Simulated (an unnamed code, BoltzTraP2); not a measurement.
**Band extrema and thermoelectric coefficients of BN**

Wanted: the gap, valleys, effective masses and constant-relaxation-time transport of BN.

Calculated with the unnamed code; DFT PBEsol, scalar-relativistic, plane waves, PAW.

The database entry behind the starting cell differs from later determinations by our own check (about 0.3 % short, minor phase), so it need not match the best structure at ambient conditions.

## Step 1: Starting point

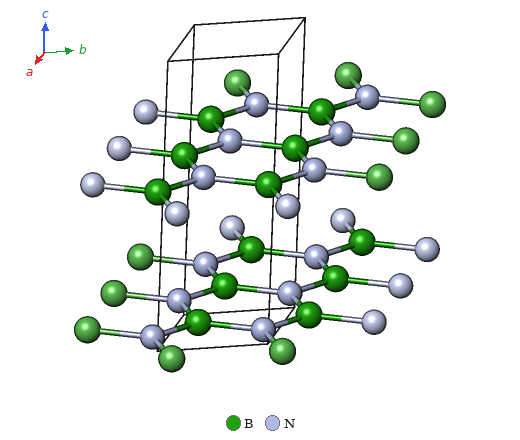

The cell as given, slightly off an axis (boron green, nitrogen light blue). 3×2×1 cells are drawn. Some periodic images of atoms are drawn too.

## Step 2: A first look on a coarse mesh

A coarse mesh with broad smearing shows cheaply whether there is a gap and how far the cell is from rest. The later settings follow from it.

input.yaml

```yaml
crystal:
  lattice:
    - [2.49824, 0.0, 0.0]
    - [-1.24912, 2.163539, 0.0]
    - [0.0, 0.0, 6.6357]
  atoms:
    - { symbol: B, position: [0.333333, 0.666667, 0.25] }
    - { symbol: B, position: [0.666667, 0.333333, 0.75] }
    - { symbol: "N", position: [0.333333, 0.666667, 0.75] }
    - { symbol: "N", position: [0.666667, 0.333333, 0.25] }
kpoints:
  mp_grid: { grid: [9, 9, 4] }
hamiltonian:
  xc: pbesol
scf:
  occupations: { method: gaussian, width: 0.05 }
output:
  forces: true
  stress: true
  eigenvalues: true
```

The run is started by

```console
dft run input.yaml --threads 4 --pin off --max-ram 9216MiB --backend cpu --events-out ev --progress --plain --runs-dir out
```

Numbers of over 12 decimals in the logs are rounded to 6 here.

Log:

```text
Warning: the atoms were moved onto the symmetric positions of the space group found under crystal.symmetry.tolerance 1.0e-5 (fractional; no operation is sought that the atoms, as they stand in a round, miss by more than twice it, and no atom is moved by as much as it), and the run uses the moved positions. Before a round's move an operation carried an atom to 2.50e-6 Å from where it should land, the largest such dist [...]
Engine: dft, x86_64-unknown-linux-gnu
Pseudopotentials: kind: paw
Pseudopotential: B, paw, valence charge 3, recommended cutoff 420 eV (normal), B.paw
Pseudopotential: N, paw, valence charge 5, recommended cutoff 420 eV (normal), N.paw
Functional definition: PBEsol
  exchange = pbesol_x
  correlation = pbesol_c
Crystal: 4 atoms, lattice volume = 35.866 Å³
Basis set: ecut = 420 eV, 689 PW (Γ), exchange–correlation on 36×36×90 points (8 copies of the dense FFT grid, shifted against one another)
Bands: 12, of which v1, the nominal top of the filled ones, is band 8 counted from 1 (7 counted from 0)
Symmetry: 24 space group operations
Space group: P63/mmc (ITA 194), of the structure as read, at distance tolerance 3.3e-5 Å
k-points: 36 of 324
Non-local potential: B, projectors of the file, l = 0: 2, l = 1: 2, l = 2: 1
Non-local potential: N, projectors of the file, l = 0: 2, l = 1: 2, l = 2: 1
PAW form: soft (Blöchl's): semilocal exchange-correlation on the pseudo side does not see the compensation charge
PAW frozen core: B, regenerated for the run's functional, and the local potential with it (the file was generated under x = pbe(κ = 0.804, μ = 0.219515), c = pbe(β = 0.066725))
PAW frozen core: N, regenerated for the run's functional, and the local potential with it (the file was generated under x = pbe(κ = 0.804, μ = 0.219515), c = pbe(β = 0.066725))
PAW one-centre angular grid: B, 110 points (default); XC on 64 Gauss nodes
PAW one-centre angular grid: N, 110 points (default); XC on 64 Gauss nodes
Initial density: superposition of atomic densities (neutral atoms: chi_scale 0, normalization atom), corrected by the library's trained network
Initial wavefunctions: pseudopotential atomic-orbital guess
Functional: x = pbesol(κ = 0.804, μ = 0.123457), c = pbesol(β = 0.046)
SCF iter   1: F=—  HF=-1067.558170 eV  |F-HF|=—  |Δ(HF+E_count)|=         —  Δρ=8.57e-3  dr2=2.39e-2  ethr=1.77e-3  ⟨swp⟩=6.5  Hψ=2646  notcnv=0
preconditioner: auto → none  [insulator: Δε(μ)=4.217 eV  Ē_g=15.728 eV  σ=0.050 eV  W_gap=1.00  n_scr=4 (ndim 8)  ℏωp=24.8 eV  f_vac=0.022  D(μ)=0.00/eV (n_scr^D=0)  ε∞_Penn≈3.5]
SCF iter   2: F=—  HF=-1067.552343 eV  |F-HF|=—  |Δ(HF+E_count)|=   5.83e-3  Δρ=3.01e-3  dr2=2.25e-3  ethr=1.49e-4  ⟨swp⟩=2.5  Hψ=1095  notcnv=0
SCF iter   3: F=—  HF=-1067.551821 eV  |F-HF|=—  |Δ(HF+E_count)|=   5.22e-4  Δρ=8.25e-4  dr2=1.57e-4  ethr=1.41e-5  ⟨swp⟩=2.3  Hψ=722  notcnv=0
SCF iter   4: F=—  HF=-1067.551904 eV  |F-HF|=—  |Δ(HF+E_count)|=   8.28e-5  Δρ=1.36e-4  dr2=2.89e-6  ethr=9.79e-7  ⟨swp⟩=2.7  Hψ=724  notcnv=0
SCF iter   5: F=—  HF=-1067.551910 eV  |F-HF|=—  |Δ(HF+E_count)|=   6.36e-6  Δρ=1.49e-5  dr2=3.75e-8  ethr=1.81e-8  ⟨swp⟩=2.2  Hψ=660  notcnv=0
SCF iter   6: F=-1067.551910 eV  HF=-1067.551910 eV  |F-HF|=6.30e-10  |Δ(HF+E_count)|=   6.10e-8  Δρ=9.82e-7  dr2=2.15e-10  ethr=2.34e-10  ⟨swp⟩=2.4  Hψ=1647  notcnv=0
SCF 1 converged in 6 iterations: F = -1067.551910 eV  dr2 = 2.15e-10
  greatest PAW one-centre occupation: 0.796 electrons in one spin orbital (limit 2), on the N atom at site 3 (counted from 0), in its partial waves of l = 0
SCF converged after 6 iterations
Free energy (F): -1067.551910 eV
Harris-Foulkes:  -1067.551910 eV  (|F-HF|=6.30e-10)
Internal energy: -1067.551910 eV  (E = F + TS)
E sigma→0 (E₀):  -1067.551910 eV
Fermi energy:    6.863599 eV
--- Per-component energies (eV) ---
  E_band       = -38.692061
  E_kinetic    = 366.288277
  E_local      = -691.656407  (includes V_loc(G=0)·N_el)
  E_nonlocal   = 116.161846
  E_hartree    = 222.080711
  E_xc         = -182.635079
  E_vxc        = -227.599595  (∫ρ·V_xc dr)
  E_paw        = -397.945867  (= ΣΔE_a)
  E_vpaw       = -46.048053  (= ΣTr[D̂ρ^β])
  E_aug_tail   = 0.000191  (compensation charges beyond the density's cutoff)
  E_ewald      = -499.931203
  E_core_change = 0.085620  (= ΣΔE_core)
  E_smearing   = -0.000000  (= −TS)
  E_closure    = 0.000000  (closes the sum)
  Σ components = -1067.551910   (vs F -1067.551910, Δ=0.00e0)
--- Forces (eV/Å), atoms counted from 1 ---
  atom   1  B     -0.00000000    -0.00000000    -0.00000000
  atom   2  B     -0.00000000     0.00000000     0.00000000
  atom   3  N     -0.00000000    -0.00000000    -0.00000000
  atom   4  N     -0.00000000     0.00000000     0.00000000
  max |Σ_I F_I| component: 1.67e-16 eV/Å
--- Stress (GPa, compression-positive) ---
        2.761146       0.000000       0.000000
       -0.000000       2.761146      -0.000000
        0.000000      -0.000000       0.939238
  P = ⅓ Tr σ = 2.1538 GPa (21.538 kbar)
--- Band table (eV; the first three rows and the last of 36) ---
  k-point 0: bands = [... 4 lower, 3.4084, 3.4084, 3.4462, 3.4462, 9.7675, 14.9144, 16.2895, 16.2895]
  k-point 1: bands = [... 4 lower, 3.4141, 3.4141, 3.4403, 3.4403, 10.4827, 14.0104, 16.3078, 16.3078]
  k-point 2: bands = [... 4 lower, 3.4268, 3.4268, 3.4268, 3.4268, 12.1805, 12.1805, 16.3516, 16.3516]
  k-point 35: bands = [... 4 lower, -2.4269, -2.4269, 4.7051, 4.7051, 9.3082, 9.3082, 16.4828, 16.4828]
```

Run time: 0.59 s. Hardware: 4 threads of Intel Xeon Platinum 8259CL at 2.50GHz (Skylake/Cascade Lake), shared host; peak memory 0.34 GiB; 1.7 s of CPU time.

The column dr2 measures how far the density is from self-consistency, as an energy; F and HF (Harris–Foulkes) agree once it is small.

Numbers from this step:

```yaml
free_energy: -1067.5519 eV
pressure: 2.154 GPa
energy_per_atom: -266.8880 eV
volume_per_atom: 8.967 Å³
vbm_k: 0.3333, 0.3333, -0.5
cbm_k: 0.1111, 0.4444, 0
gap_on_the_ground_state_mesh: 4.317 eV
direct_gap_on_the_ground_state_mesh: 4.603 eV
```

The cell starts compressed (2.2 GPa), and the mesh shows a gap of 4.32 eV.

## Step 3: The cell as tabulated

The cell keeps its given size, so that the results do not carry the functional's error in volume. Symmetry or small forces leave the ions in place.

input.yaml, the sections that differ from step 2:

```yaml
kpoints:
  mp_grid: { grid: [12, 12, 4] }
scf:
  occupations: { method: gaussian, width: 0.02 }
output:
  forces: true
  stress: true
  eigenvalues: true
  populations: true
  write_density: true
  write_potential: true
  elf: true
  volumetric_format: npy
# crystal, hamiltonian: as in step 2
```

Log:

```text
[...]
Crystal: 4 atoms, lattice volume = 35.866 Å³
Basis set: ecut = 420 eV, 689 PW (Γ), exchange–correlation on 36×36×90 points (8 copies of the dense FFT grid, shifted against one another)
Bands: 12, of which v1, the nominal top of the filled ones, is band 8 counted from 1 (7 counted from 0)
Symmetry: 24 space group operations
[...]
k-points: 57 of 576
[...]
SCF iter   1: F=—  HF=-1067.558114 eV  |F-HF|=—  |Δ(HF+E_count)|=         —  Δρ=8.58e-3  dr2=2.39e-2  ethr=1.77e-3  ⟨swp⟩=6.4  Hψ=4272  notcnv=0
[...]
SCF iter   6: F=-1067.551869 eV  HF=-1067.551869 eV  |F-HF|=1.11e-9  |Δ(HF+E_count)|=   5.80e-8  Δρ=1.24e-6  dr2=3.00e-10  ethr=3.07e-10  ⟨swp⟩=5.4  Hψ=3910  notcnv=0
SCF 1 converged in 6 iterations: F = -1067.551869 eV  dr2 = 3.00e-10
[...]
SCF converged after 6 iterations
Free energy (F): -1067.551869 eV
[...]
Internal energy: -1067.551869 eV  (E = F + TS)
E sigma→0 (E₀):  -1067.551869 eV
Fermi energy:    6.800225 eV
[...]
--- Stress (GPa, compression-positive) ---
        2.756824       0.000000       0.000000
       -0.000000       2.756824      -0.000000
        0.000000      -0.000000       0.934587
  P = ⅓ Tr σ = 2.1494 GPa (21.494 kbar)
--- Band table (eV; the first three rows and the last of 57) ---
  k-point 0: bands = [... 4 lower, 3.4084, 3.4084, 3.4462, 3.4462, 9.7675, 14.9144, 16.2895, 16.2895]
  k-point 1: bands = [... 4 lower, 3.4141, 3.4141, 3.4403, 3.4403, 10.4827, 14.0104, 16.3078, 16.3078]
  k-point 2: bands = [... 4 lower, 3.4268, 3.4268, 3.4268, 3.4268, 12.1806, 12.1806, 16.3516, 16.3516]
  k-point 56: bands = [... 4 lower, -2.4269, -2.4269, 4.7051, 4.7051, 9.3082, 9.3082, 16.4828, 16.4828]
--- Löwdin populations: 4 sites ---
  site symbol       q [e]
     0      B      2.6197
     1      B      2.6197
     2      N      5.3244
     3      N      5.3244
  spilling = 0.006985 (of n_electrons = 16.000000)
```

Run time: 0.84 s. Hardware: 4 threads; peak memory 0.38 GiB.

Numbers from this step:

```yaml
pressure: 2.149 GPa
cbm_k: 0, -0.5, 0
gap_on_the_ground_state_mesh: 4.190 eV
```

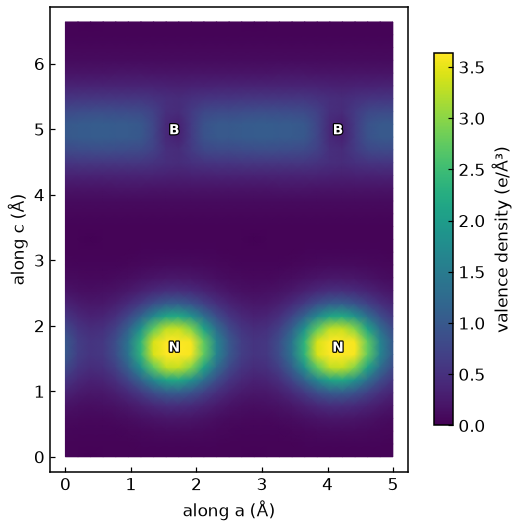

Valence density in the ac plane at fractional y = 0.333, with atoms of B and N within 0.2 Å of it. It is the smooth field of the valence electrons, not physical close to the nuclei.

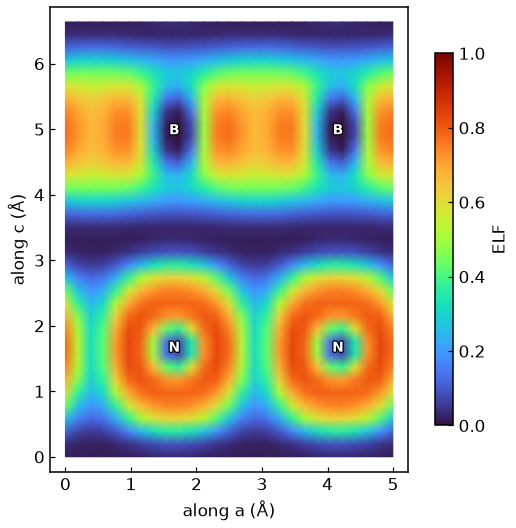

ELF in the ac plane at fractional y = 0.333, with atoms of B and N within 0.2 Å of it. It is the smooth field of the valence electrons, not physical close to the nuclei.

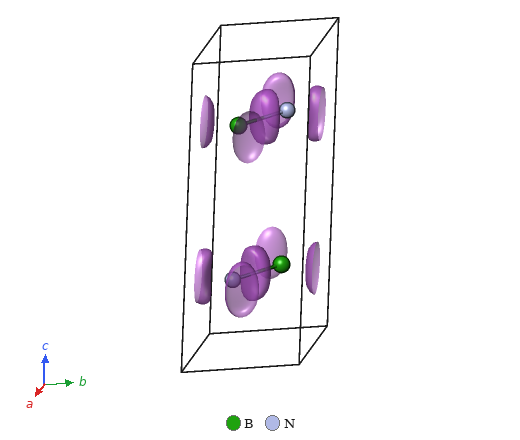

Surface of ELF = 0.84.

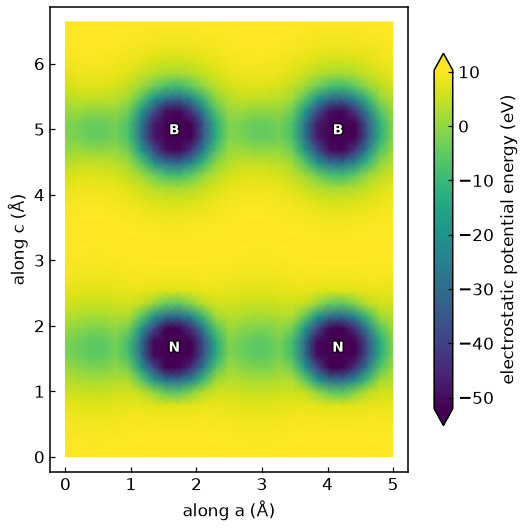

Electrostatic potential energy in the ac plane at fractional y = 0.333, with atoms of B and N within 0.2 Å of it. With pseudopotentials it is smooth inside the atoms' cores, unlike the true potential.

Between step 2 and this run (k-mesh 12×12×4 and smearing width 0.02 eV) the value for the gap on the ground-state mesh moves from 4.32 eV to 4.19 eV.

## Step 4: Band mesh and path

Transport needs the bands over the whole zone. They are solved at fixed density on 30×30×10 points, with empty bands.

input.yaml

```yaml
crystal:
  lattice:
    - [2.4982398241, 0.0, 0.0]
    - [-1.249119912, 2.1635391524, 0.0]
    - [0.0, 0.0, 6.6357]
  atoms:
    - { symbol: B, position: [0.3333333333, 0.6666666667, 0.25] }
    - { symbol: B, position: [0.6666666667, 0.3333333333, 0.75] }
    - { symbol: "N", position: [0.3333333333, 0.6666666667, 0.75] }
    - { symbol: "N", position: [0.6666666667, 0.3333333333, 0.25] }
kpoints:
  mp_grid: { grid: [12, 12, 4] }
  band_path:
    path:
      - [[0.0, 0.0, 0.0], [0.5, 0.0, 0.0], [0.33333333, 0.33333333, 0.0], [0.0, 0.0, 0.0], [0.0, 0.0, 0.5], [0.5, 0.0, 0.5], [0.33333333, 0.33333333, 0.5], [0.0, 0.0, 0.5]]
      - [[0.5, 0.0, 0.5], [0.5, 0.0, 0.0]]
      - [[0.33333333, 0.33333333, 0.5], [0.33333333, 0.33333333, 0.0]]
    npoints: 8
hamiltonian:
  xc: pbesol
scf:
  occupations: { method: gaussian, width: 0.01 }
  n_extra_bands: 10
output:
  eigenvalues: true
  boltztrap: { nscf_kmesh: [30, 30, 10] }
checkpoint:
  read: start.run
  write: ck
  compress: false
  write_wavefunctions: false
  write_every: 100000
```

Log:

```text
Warning: checkpoint.read: basis.xc_grid differs: saved 2, current 1 (points along each axis for each point of the dense box; where the key is left out runs that use forces, runs that use the stress, dielectric runs by a finite field, finite-displacement phonons, runs of phonons.displacement_patterns under a GGA or a meta-GGA, phonons by method: dfpt, dielectric runs by the response, runs on support functions, runs on [...]
[...]
Crystal: 4 atoms, lattice volume = 35.866 Å³
Basis set: ecut = 420 eV, 689 PW (Γ)
Bands: 18, of which v1, the nominal top of the filled ones, is band 8 counted from 1 (7 counted from 0)
Symmetry: 24 space group operations
[...]
k-points: 57 of 576
[...]
iter 1 solved again at ethr=9.23e-8 eV; its pass at ethr=3.10e-3 eV (dr2=1.48e-5 eV) is discarded
SCF iter   1: F=—  HF=-1067.551881 eV  |F-HF|=—  |Δ(HF+E_count)|=         —  Δρ=1.32e-6  dr2=2.52e-10  ethr=9.23e-8  ⟨swp⟩=3.2  Hψ=7925  notcnv=0
eigensolver tolerance schedule: the retry pair's looser diagonalisation over-reported the residual by 58509.12 of it (diagonalisation noise at an unbounded share of the residual, at the tolerance the schedule requests for it); recorded, not acted on — ethr = c·dr2/N_el stays at c = 1.0e-1
[...]
SCF iter   2: F=-1067.551881 eV  HF=-1067.551881 eV  |F-HF|=2.91e-10  |Δ(HF+E_count)|=   2.07e-9  Δρ=6.91e-7  dr2=9.40e-11  ethr=1.58e-12  ⟨swp⟩=4.1  Hψ=2852  notcnv=0
SCF 1 converged in 2 iterations: F = -1067.551881 eV  dr2 = 9.40e-11
[...]
NSCF: frozen V_eff on 75 k-points
[...]
SCF converged after 2 iterations
Free energy (F): -1067.551881 eV
[...]
Internal energy: -1067.551881 eV  (E = F + TS)
E sigma→0 (E₀):  -1067.551881 eV
Fermi energy:    6.800219 eV
[...]
--- Band table (eV; the first three rows and the last of 57) ---
  k-point 0: bands = [... 4 lower, 3.4084, 3.4084, 3.4462, 3.4462, 9.7676, 14.9144, 16.2895, 16.2895, ... 6 higher]
  k-point 1: bands = [... 4 lower, 3.4141, 3.4141, 3.4403, 3.4403, 10.4828, 14.0105, 16.3078, 16.3078, ... 6 higher]
  k-point 2: bands = [... 4 lower, 3.4268, 3.4268, 3.4268, 3.4268, 12.1806, 12.1806, 16.3516, 16.3516, ... 6 higher]
  k-point 56: bands = [... 4 lower, -2.4269, -2.4269, 4.7051, 4.7051, 9.3082, 9.3082, 16.4828, 16.4828, ... 6 higher]
```

Elapsed: 3.5 s, on 4 threads; peak memory 0.45 GiB; 12 s of CPU time.

Electronic bands along the path, in eV, zero at the Fermi level of the run; v1 is the highest filled band, c1 the lowest empty one:

| point | v4 | v3 | v2 | v1 | c1 | c2 | c3 |
| --- | --- | --- | --- | --- | --- | --- | --- |
| Γ | -3.39 | -3.39 | -3.35 | -3.35 | 2.97 | 8.11 | 9.49 |
| M | -6.24 | -6.18 | -3.57 | -2.53 | 2.10 | 3.52 | 7.42 |
| K | -9.22 | -9.22 | -2.18 | -2.18 | 2.73 | 2.73 | 8.45 |
| Γ | -3.39 | -3.39 | -3.35 | -3.35 | 2.97 | 8.11 | 9.49 |
| A | -3.37 | -3.37 | -3.37 | -3.37 | 5.38 | 5.38 | 9.55 |
| L | -6.21 | -6.21 | -3.03 | -3.03 | 2.57 | 2.57 | 7.84 |
| H | -9.23 | -9.23 | -2.10 | -2.10 | 2.51 | 2.51 | 9.68 |
| A | -3.37 | -3.37 | -3.37 | -3.37 | 5.38 | 5.38 | 9.55 |
| jump to L | -6.21 | -6.21 | -3.03 | -3.03 | 2.57 | 2.57 | 7.84 |
| M | -6.24 | -6.18 | -3.57 | -2.53 | 2.10 | 3.52 | 7.42 |
| jump to H | -9.23 | -9.23 | -2.10 | -2.10 | 2.51 | 2.51 | 9.68 |
| K | -9.22 | -9.22 | -2.18 | -2.18 | 2.73 | 2.73 | 8.45 |

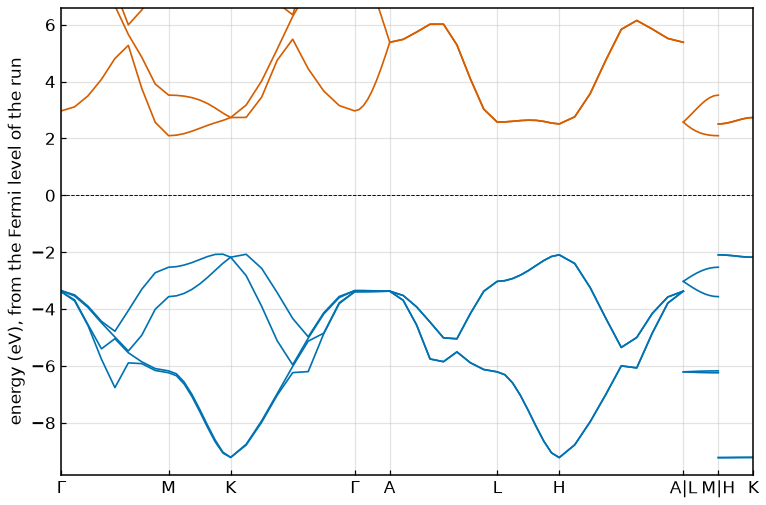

Electronic bands along the path; lines of filled and empty bands in two colours.

The path shows an indirect gap of 4.17 eV (valence top between M and K, conduction bottom at M). The least direct gap is 4.60 eV.

## Step 5: Locating the extrema

An extremum need not lie on a mesh point. Small steps around each candidate give slope and curvature, and a Newton step moves towards the true extremum.

input.yaml, the sections that differ from step 4:

```yaml
kpoints:
  mp_grid: { grid: [12, 12, 4] }
output:
  eigenvalues: true
  eigenstates:
    kpoints:
      - [0.3, 0.3, 0.0]
      - [0.318824237, 0.290587881, 0.0]
      - [0.3, 0.316302268, 0.0]
      - [0.3, 0.3, 0.05]
      - [0.313310746, 0.304872071, 0.0]
      - [0.313310746, 0.281817183, 0.0]
      - [0.313310746, 0.293344627, 0.035355339]
      - [0.313310746, 0.293344627, -0.035355339]
      - [0.3, 0.311527444, 0.035355339]
      - [0.3, 0.311527444, -0.035355339]
      - [0.281175763, 0.309412119, 0.0]
      - [0.3, 0.283697732, 0.0]
      - [0.3, 0.3, -0.05]
      - [0.286689254, 0.295127929, 0.0]
      - [0.286689254, 0.318182817, 0.0]
      - [0.286689254, 0.306655373, -0.035355339]
      - [0.286689254, 0.306655373, 0.035355339]
      - [0.3, 0.288472556, -0.035355339]
      - [0.3, 0.288472556, 0.035355339]
# crystal, hamiltonian, scf, checkpoint: as in step 4
```

Log:

```text
[...]
Crystal: 4 atoms, lattice volume = 35.866 Å³
Basis set: ecut = 420 eV, 689 PW (Γ)
Bands: 18, of which v1, the nominal top of the filled ones, is band 8 counted from 1 (7 counted from 0)
Symmetry: 24 space group operations
[...]
k-points: 57 of 576
[...]
SCF iter   2: F=-1067.551881 eV  HF=-1067.551881 eV  |F-HF|=2.91e-10  |Δ(HF+E_count)|=   2.07e-9  Δρ=6.91e-7  dr2=9.40e-11  ethr=1.58e-12  ⟨swp⟩=4.1  Hψ=2852  notcnv=0
SCF 1 converged in 2 iterations: F = -1067.551881 eV  dr2 = 9.40e-11
[...]
SCF converged after 2 iterations
Free energy (F): -1067.551881 eV
[...]
Internal energy: -1067.551881 eV  (E = F + TS)
E sigma→0 (E₀):  -1067.551881 eV
Fermi energy:    6.800219 eV
[...]
--- Band table (eV; the first three rows and the last of 57) ---
  k-point 0: bands = [... 4 lower, 3.4084, 3.4084, 3.4462, 3.4462, 9.7676, 14.9144, 16.2895, 16.2895, ... 6 higher]
  k-point 1: bands = [... 4 lower, 3.4141, 3.4141, 3.4403, 3.4403, 10.4828, 14.0105, 16.3078, 16.3078, ... 6 higher]
  k-point 2: bands = [... 4 lower, 3.4268, 3.4268, 3.4268, 3.4268, 12.1806, 12.1806, 16.3516, 16.3516, ... 6 higher]
  k-point 56: bands = [... 4 lower, -2.4269, -2.4269, 4.7051, 4.7051, 9.3082, 9.3082, 16.4828, 16.4828, ... 6 higher]
```

Run time: 0.9 s. Hardware: 4 threads; peak memory 0.35 GiB.

[end of part 1 of 3]

[Launcher and loader lines and one remark on files are left out of these logs.]

[Logs are printed without paths, hosts, clocks, repeated set-up lines and the standing remarks that a program may print on its own settings, such as how far it seeks lower states.]

[Hosts, paths, dates, database ids (printed as entryN), source tags and the programs' standing remarks are cut or masked in the printed files.]
